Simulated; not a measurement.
# ZnP2O6 (C2/c): Zn_i (4-fold void), q = +1, part 2 of 2

Aim: the structure, spin and electronic states of Zn_i (4-fold void) in ZnP2O6 (C2/c) with charge +1. The model is a cell of 72 host atoms with 1 Zn put in.

Plane-wave PAW DFT, PBEsol; relaxation and single points of a defect supercell at fixed charge in a uniform background.

So far: The starting structure; Relaxing the atoms, PBEsol.

### Step 2. Relaxing the atoms, PBEsol (continued)

Level of this step: plane-wave PAW DFT, PBEsol; relaxation of all atoms of a defect supercell at fixed charge in a uniform background.

Relaxation path:

| step | energy less that of the first step (eV) | largest force component (eV/Å) |
| --- | --- | --- |
| 1 | 0.0000 | 4.8239 |
| 2 | -2.0995 | 2.9396 |
| 3 | -3.5938 | 0.6532 |
| 4 | -3.7958 | 0.3513 |
| 5 | -3.7227 | 0.3530 |
| 6 | -3.8573 | 0.1131 |
| 7 | -3.8630 | 0.0244 |
| 8 | -3.8635 | 0.0055 |

Relaxation step 5 was tried and not accepted.

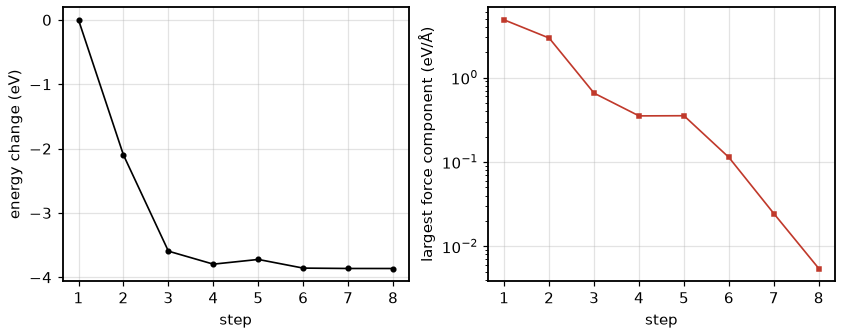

Energy and largest force along the relaxation.

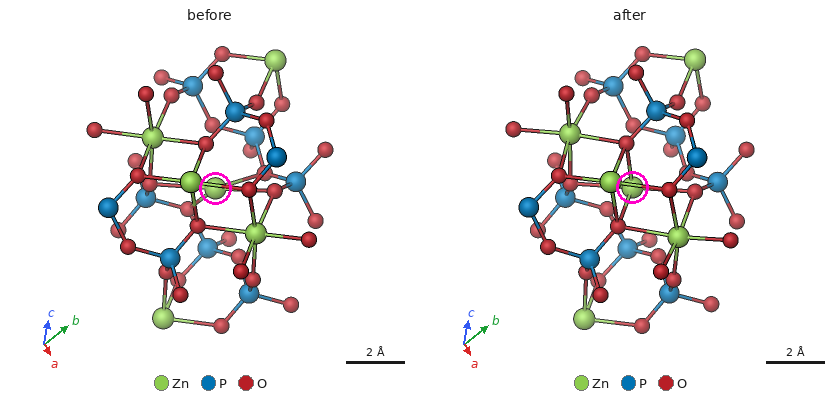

Before and after: the atoms that start within 5 Å of the centre. Zn73, which moves most, is ringed if it is among them.

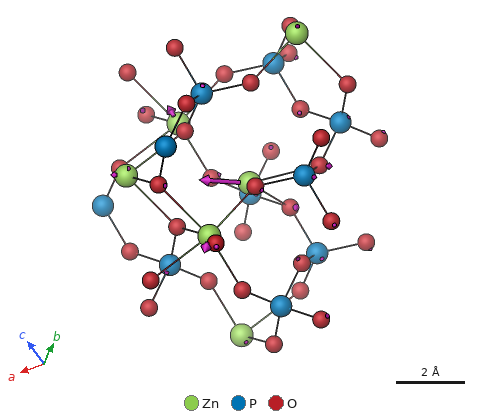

Displacements in the relaxation from the typed sites near the centre, exaggerated, the mean shift taken out; the longest in the cell stands for 0.52 Å.

The atoms that moved most (Å, from the sites as typed, ahead of the random displacement, the mean shift of all atoms taken out):

| atom | dx | dy | dz | length |
| --- | --- | --- | --- | --- |
| Zn73 | 0.001 | 0.516 | -0.001 | 0.516 |
| Zn8 | 0.079 | 0.060 | -0.139 | 0.171 |
| Zn5 | -0.079 | 0.060 | 0.138 | 0.170 |
| O63 | -0.018 | -0.067 | -0.048 | 0.084 |
| O59 | 0.018 | -0.066 | 0.048 | 0.084 |
| Zn1 | 0.000 | 0.082 | 0.000 | 0.082 |
| Zn4 | 0.000 | 0.063 | 0.000 | 0.063 |
| P19 | -0.010 | -0.047 | -0.040 | 0.062 |

The largest force component ends at 0.0055 eV/Å, within the tolerance of 0.02 eV/Å. The energy fell by 3.86 eV, counted from the randomly displaced start.

Neighbours of Zn73 at the end:

| atom | distance (Å) |
| --- | --- |
| O41 | 2.158 |
| O47 | 2.158 |
| O37 | 2.228 |
| O35 | 2.230 |
| O59 | 2.772 |
| O63 | 2.772 |
| Zn8 | 2.942 |
| Zn5 | 2.944 |

### Step 3. Levels and charges at this geometry

Defect states can disperse in a cell of this size, so the energy is taken again at a 2×2×2 shifted mesh, on the relaxed structure. This run also reports how far each state near the gap is spread, and the spin density at the nuclei.

The sampling is now a 2×2×2 shifted mesh.

Contents of qp1_M1.point/input.yaml:

```yaml
crystal:
  checkpoint: "../qp1_M1.relax.run"
  host: checkpoint
total_charge: 1
basis:
  ecutwfc: 420
  xc_grid: 2
hamiltonian:
  xc: pbesol
kpoints:
  mp_grid: { grid: [2, 2, 2], shift: [0.5, 0.5, 0.5] }
magnetization:
  spin_polarized: true
  initial_magnetization: 1
  spin_locking: { lock_magnetization: hard }
scf:
  occupations: { method: fermi_dirac, width: 0.01 }
  max_iter: 100
output:
  forces: true
  eigenvalues: true
  charged_corrections:
    epsilon: [2.92, 3.0, 2.95]
    static_epsilon: [[6.07, 0.0, -0.33], [0.0, 7.97, 0.0], [-0.33, 0.0, 7.91]]
    defect_position: [0.968488, 0.281512, 0.218488]
  eigenstates: { localisation: true }
  populations: true
  efg: {}
  band_densities: [{ bands: [v1, v1] }, { bands: [c1, c1] }]
  write_density: true
  write_potential: true
  volumetric_format: npy
  elf: true
checkpoint:
  read: "../qp1_M1.relax.run"
  write: "../qp1_M1.point.run"
  compress: false
  write_wavefunctions: false
  write_every: 100000
```

Command:

```bash
> dft run input.yaml --threads 4 --pin off --max-ram 7536MiB --backend cpu --events-out ev --progress --plain --runs-dir out
```

Numbers of over 12 decimals in the logs are rounded to 6 here.

What it wrote:

```text
[...]
crystal.checkpoint: the structure is that of <dir>, a `relax` run, at its step 8: its result, under pbesol at a charge of 1 e; 73 atoms read, 0 with a starting moment; crystal.structure_sha256 for this input is
[...]
Crystal: 73 atoms, lattice volume = 823.122 Å³
Basis set: ecut = 420 eV, 16069 PW (Γ), exchange–correlation on 144×128×180 points (8 copies of the dense FFT grid, shifted against one another)
Bands: 311, of which v1, the nominal top of the filled ones, is band 238 counted from 1 (237 counted from 0)
Symmetry: 1 space group operations
[...]
k-points: 4 of 8 (time reversal used)
[...]
Stability of the state it starts from, as read at its close in the collinear treatment: not read negative (Ritz values of 1 − χ₀K, real part plus size of imaginary part, from 1.0 to 1.3, by its mixing steps under no symmetry); [...]
Starting moments: Σ|m| = 1 μB on 73 of 73 sites; this step starts from the density that it was given
[...]
iter 1 solved again at ethr=6.88e-7 eV; its pass at ethr=3.10e-3 eV (dr2=3.27e-3 eV) is discarded
[...]
SCF iter   8: F=-68321.827928 eV  HF=-68321.827928 eV  |F-HF|=1.46e-10  |Δ(HF+E_count)|=   1.03e-8  Δρ=3.88e-7 (↑3.88e-7 ↓3.78e-7)  dr2=4.55e-9  dr2_m=1.76e-11  M=1.000 μB ∫|m|=1.080 μB  ethr=7.81e-12  ⟨swp⟩=8.6  Hψ=13888  notcnv=0
SCF 1 converged in 8 iterations: F = -68321.827928 eV  dr2 = 4.55e-9
[...]
SCF converged after 8 iterations
[...]
Magnetization: 1.0000 μB (238.0000 up, 237.0000 down)
Absolute magnetization: 1.0527 μB (∫|ρ↑−ρ↓|, with the PAW one-centre terms)
[...]
Per-site moments (μB) at R_I (Å): [(0.000768092, 0.809070), (0.000259371, 0.825434), (0.000257424, 0.825177), [... 70 left out ...]
Free energy (F): -68321.827928 eV
[...]
Internal energy: -68321.827928 eV  (E = F + TS)
E sigma→0 (E₀):  -68321.827928 eV
Fermi energy:    8.832682 (↑ 9.269398, ↓ 6.852207) eV
[...]
--- Forces (eV/Å), atoms counted from 1 ---
  atom   1  Zn    -0.00408979    -0.01147955     0.00050610
  atom   2  Zn     0.00319387     0.00330483    -0.00455525
  [... 16 atoms left out ...]
  atom  19  P      0.02157202     0.02872916     0.01992976
  [... 15 atoms left out ...]
  atom  35  O     -0.01802655    -0.00771690    -0.04345713
  [... 1 atom left out ...]
  atom  37  O      0.01406029     0.00304622     0.05507516
  [... 3 atoms left out ...]
  atom  41  O     -0.04440931     0.03427026     0.00772368
  [... 5 atoms left out ...]
  atom  47  O      0.04033303     0.03482720     0.00531389
  [... 2 atoms left out ...]
  atom  50  O     -0.02165107    -0.01145623     0.00259615
  [... 4 atoms left out ...]
  atom  55  O      0.01723229    -0.01045323    -0.01418246
  [... 3 atoms left out ...]
  atom  59  O      0.02716205    -0.02412774     0.01364707
  [... 3 atoms left out ...]
  atom  63  O     -0.02071731    -0.02006250    -0.00542777
  [... 9 atoms left out ...]
  atom  73  Zn    -0.00020665    -0.03416492     0.00165539
  max |Σ_I F_I| component: 2.40e-5 eV/Å
--- PAW observables at the nuclei: V_zz in 10²¹ V/m², potentials from the cell's mean, atoms counted from 1 ---
  [... 36 lines on atoms farther from the defect left out ...]
  atom  19  P  V_zz =    -6.254968   η = 0.3409   by run symmetry: allowed
            electrostatic potential = -1489.002407 V   contact ρ = 15949.768153 e/Å³   contact ρ_s (e/Å³): all electrons +0.081637, valence +0.080994
  [... 30 lines on atoms farther from the defect left out ...]
  atom  35  O  V_zz =    +9.472538   η = 0.2355   by run symmetry: allowed
[...]
atom  37  O  V_zz =    +9.467518   η = 0.2343   by run symmetry: allowed
[...]
atom  41  O  V_zz =    +8.848780   η = 0.0467   by run symmetry: allowed
[...]
atom  47  O  V_zz =    +8.847281   η = 0.0509   by run symmetry: allowed
[...]
atom  50  O  V_zz =   +13.830033   η = 0.3483   by run symmetry: allowed
[...]
atom  55  O  V_zz =   +13.825493   η = 0.3473   by run symmetry: allowed
[...]
atom  59  O  V_zz =   +13.892384   η = 0.3043   by run symmetry: allowed
[...]
atom  63  O  V_zz =   +13.889118   η = 0.3024   by run symmetry: allowed
[...]
atom  73  Zn V_zz =    +2.501970   η = 0.5610   by run symmetry: allowed
[...]
--- Charged-cell corrections in eV (Makov–Payne, q = +1.000 e, ε = [2.920, 3.000, 2.950] of the electrons, [[6.070, 0.000, -0.330], [0.000, 7.970, 0.000], [-0.330, 0.000, 7.910]] with the ions) ---
[...]
F Makov-Payne    = n/a  (the rows are of the electrons' constant alone; dft place-levels tells what screens the charge)
[...]
--- Band table (eV; the first three rows and the last of 8) ---
[...]
[... further k-points left out ...]
--- Löwdin populations: 73 sites ---
  site symbol       q [e]    m [muB]
     0     Zn     10.4820     0.0028
     1     Zn     10.4772     0.0021
  [... 16 atoms left out ...]
    18      P      2.8385     0.0059
  [... 15 atoms left out ...]
    34      O      6.8918     0.0444
  [... 1 atom left out ...]
    36      O      6.8920     0.0442
  [... 3 atoms left out ...]
    40      O      6.9305     0.0379
  [... 5 atoms left out ...]
    46      O      6.9305     0.0380
  [... 2 atoms left out ...]
    49      O      6.7197     0.0022
  [... 4 atoms left out ...]
    54      O      6.7196     0.0022
  [... 3 atoms left out ...]
    58      O      6.7245     0.0065
  [... 3 atoms left out ...]
    62      O      6.7245     0.0065
  [... 9 atoms left out ...]
    72     Zn     11.0720     0.6553
  spilling = 0.015030 (of n_electrons = 475.000000)
--- Band densities, each state counted as filled ---
  window                                       electrons  max residual (eV)  cut levels
  bands: [v1, v1]                    1.000000 + 1.000000             4.0e-4           0
  bands: [c1, c1]                    1.000000 + 1.000000             4.2e-4           0
```

Wall time 3.8 min (4 threads of Intel Xeon Platinum 8259CL at 2.50GHz (Skylake/Cascade Lake), shared host); peak memory 5.2 GiB.

Under PBEsol at a 2×2×2 shifted mesh the largest force component on this structure is 0.06 eV/Å.

States next to the filling edge at the first k-point, on the run's own zero (eigenstates.tsv). The participation number counts the atoms that a state is spread over, of 73; bands count from 0.

| spin | band | energy (eV) | occupation | participation | largest share on | share |
| --- | --- | --- | --- | --- | --- | --- |
| down | 231 | 4.395 | 1.00 | 40.7 | O39 | 0.05 |
| down | 232 | 4.421 | 1.00 | 43.6 | Zn4 | 0.04 |
| down | 233 | 4.465 | 1.00 | 34.1 | O70 | 0.07 |
| down | 234 | 4.488 | 1.00 | 34.5 | O45 | 0.06 |
| down | 235 | 4.524 | 1.00 | 42.2 | O30 | 0.05 |
| down | 236 | 4.588 | 1.00 | 30.9 | O43 | 0.06 |
| down | 237 | 9.112 | 0.00 | 7.3 | Zn73 | 0.35 |
| down | 238 | 10.139 | 0.00 | 29.0 | Zn73 | 0.15 |
| down | 239 | 10.954 | 0.00 | 25.5 | Zn8 | 0.12 |
| down | 240 | 11.090 | 0.00 | 62.4 | Zn1 | 0.03 |
| down | 241 | 11.168 | 0.00 | 35.8 | Zn4 | 0.09 |
| up | 232 | 4.414 | 1.00 | 42.3 | O29 | 0.04 |
| up | 233 | 4.460 | 1.00 | 34.4 | O70 | 0.07 |
| up | 234 | 4.485 | 1.00 | 34.2 | O45 | 0.06 |
| up | 235 | 4.521 | 1.00 | 41.4 | O30 | 0.05 |
| up | 236 | 4.585 | 1.00 | 30.8 | O43 | 0.06 |
| up | 237 | 8.491 | 1.00 | 4.4 | Zn73 | 0.46 |
| up | 238 | 9.986 | 0.00 | 55.8 | Zn73 | 0.07 |
| up | 239 | 10.876 | 0.00 | 24.3 | Zn8 | 0.12 |
| up | 240 | 11.058 | 0.00 | 62.7 | Zn1 | 0.04 |
| up | 241 | 11.155 | 0.00 | 34.8 | Zn4 | 0.10 |
| up | 242 | 11.306 | 0.00 | 54.3 | P9 | 0.03 |

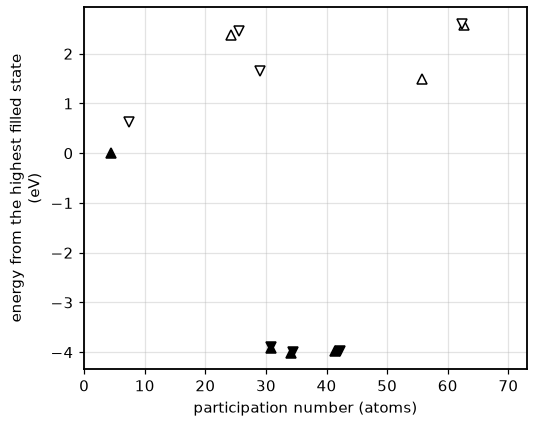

States next to the filling edge at the first k-point: energy against spread. Filled marks are occupied, open marks empty; triangles up and down are the spins.

Under PBEsol at the first k-point of a 2×2×2 shifted mesh, the highest filled state is spin up, spread over 4 of 73 atoms, and the lowest empty one, 0.62 eV above it, is spin down, spread over 7 of 73 atoms.

Löwdin populations of the atoms near the centre, and their excess over far atoms of the same element, which can also hold differences between inequivalent host sites (the log counts sites from 0):

| atom | distance from the centre (Å) | electrons | excess |
| --- | --- | --- | --- |
| Zn73 | 0.51 | 11.072 | 0.594 |
| O37 | 2.27 | 6.892 | 0.068 |
| O35 | 2.28 | 6.892 | 0.067 |
| O63 | 2.36 | 6.724 | -0.100 |
| O59 | 2.36 | 6.725 | -0.100 |
| O41 | 2.56 | 6.931 | 0.106 |
| O47 | 2.57 | 6.931 | 0.106 |
| O50 | 2.81 | 6.720 | -0.105 |

The largest moments in the atoms' spheres: Zn73 0.19, O35 0.04, O37 0.04, O47 0.03, O41 0.03, O63 0.01 μB.

Isotropic hyperfine couplings from the contact spin densities (Fermi contact term with core polarisation, no dipolar part), the largest:

| atom | isotope | distance from the centre (Å) | contact spin density (e/Å³) | A (MHz) |
| --- | --- | --- | --- | --- |
| Zn73 | 67Zn | 0.51 | 41.5 | 1723.0 |
| O35 | 17O | 2.28 | 1.23 | -110.6 |
| O37 | 17O | 2.27 | 1.23 | -110.5 |
| O47 | 17O | 2.57 | 1.01 | -90.4 |
| O41 | 17O | 2.56 | 1.00 | -90.2 |
| P9 | 31P | 3.45 | 0.150 | 40.3 |
| P15 | 31P | 3.46 | 0.150 | 40.3 |
| O63 | 17O | 2.36 | 0.266 | -23.9 |
| O59 | 17O | 2.36 | 0.264 | -23.7 |
| P21 | 31P | 2.87 | 0.0825 | 22.1 |

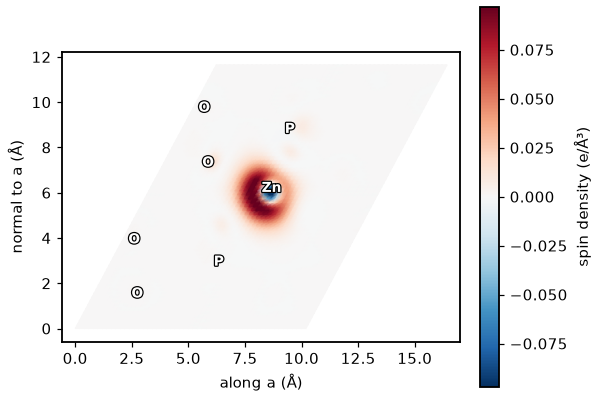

Spin density in the ac plane at fractional y = 0.282, through the centre, with atoms of P and O and Zn within 0.45 Å of it.

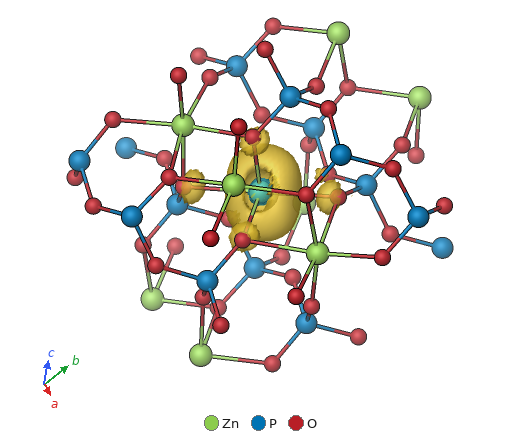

Surfaces of spin density = ±0.035 e/Å³, which hold about 50 % of the integral of its size. The two colours are the two signs. Atoms within 5.5 Å of the centre are drawn.

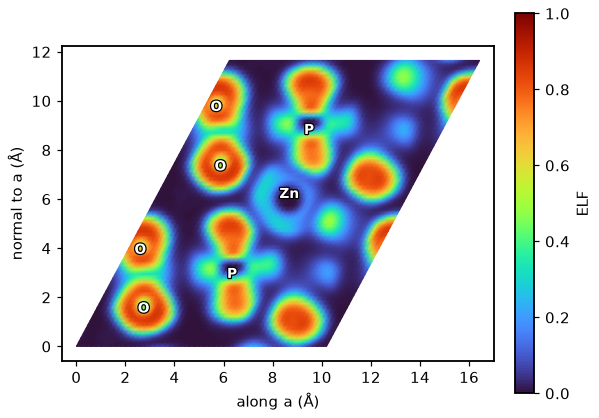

ELF in the ac plane at fractional y = 0.282, through the centre, with atoms of P and O and Zn within 0.45 Å of it. It is the smooth field of the valence electrons, not physical close to the nuclei.

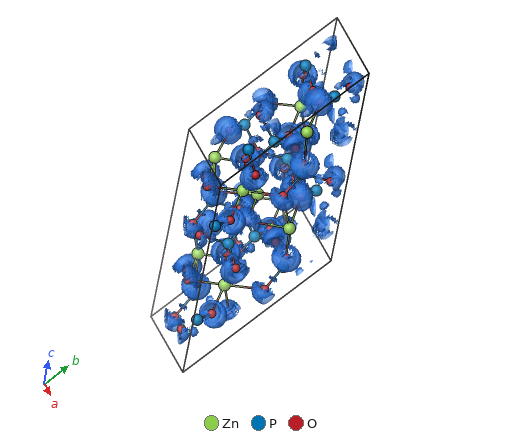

Surface of ELF = 0.81. Bonds to atoms that aren't drawn are left out.

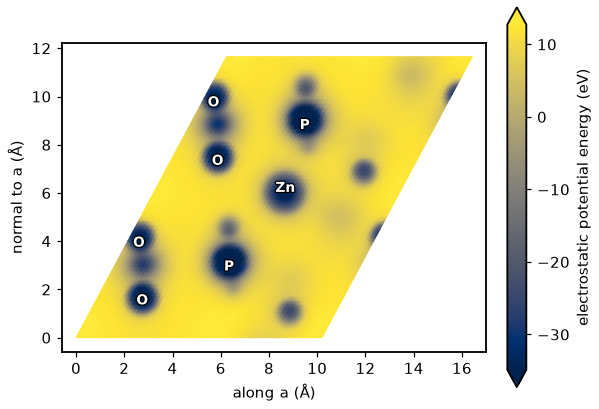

Electrostatic potential energy in the ac plane at fractional y = 0.282, through the centre, with atoms of P and O and Zn within 0.45 Å of it. With pseudopotentials it is smooth inside the atoms' cores, unlike the true potential.

From the caveats of place-levels on the PBEsol run of this state at a 2×2×2 shifted mesh, each cut to its opening words:

- charge +1 (1 μB): it parts from the run at its places by a charge that spreads by about 1.5 Å along one vector (1.2 Å or more is wide), by the spins about the atoms, where the [...]
- charge +1 (1 μB): its displacements don't fall off away from the defect: farther atoms stand 0.035 Å off the host's places

### Step 4. Summary of results

```
charge                                                                 : +1
total moment                                                           : 1.00 μB, locked in the input
energy gained in the first finished relaxation of this state as set up : 3.86 eV, from the start as set up
largest displacement from the places given at the start                : 0.52 Å
neighbours of Zn73                                                     : O 2.16, O 2.16, O 2.23, O 2.23, O 2.77, O 2.77 Å
highest filled state at the first k-point                              : spin up, spread over 4 of 73 atoms
lowest empty state at the first k-point                                : 0.62 eV above it, spin down, spread over 7 of 73 atoms
largest contact hyperfine coupling                                     : 1723 MHz (67Zn, Zn73)
```

In words: At charge +1 the cell relaxes by 3.86 eV from its start (a figure that depends in part on that start) in its first finished relaxation; after the last one (PBEsol) atoms stand up to 0.52 Å from the places given at the start; at the first k-point the highest filled state is spread over 4 of 73 atoms and the lowest empty one lies 0.62 eV above it. place-levels (PBEsol) holds charge +1 at 1 μB, and puts (+2/+1) at 3.70 eV (no change of the lowest state) and (+1/0) at 3.69 eV (no change of the lowest state) above the valence top, with a gap of 4.82 eV. The energy fell by 3.864 eV from the randomly displaced start; against the sites as typed, Zn73 ends farthest off, by 0.52 Å, once the mean shift is taken out. Against a neutral run at the same places, place-levels reads the difference in charge as wide (1.54 Å where it is widest against the cell, wide from 1.20 Å); the carrier so read can be that of either run. Keep in mind: PBEsol makes the gap too small and tends to spread out bound carriers.

[Logs are printed without paths, hosts, clocks, repeated set-up lines and the standing remarks that a program may print on its own settings, such as how far it seeks lower states.]

[Hosts, paths, dates, database ids (printed as entryN), source tags and the programs' standing remarks are cut or masked in the printed files.]

[A defect's name tells the site on which it was built; relaxed atoms can leave that site.]

[For some hosts the program warned that the k-mesh of the response run may be too coarse for force constants and the static dielectric constant; such warnings are not shown here.]
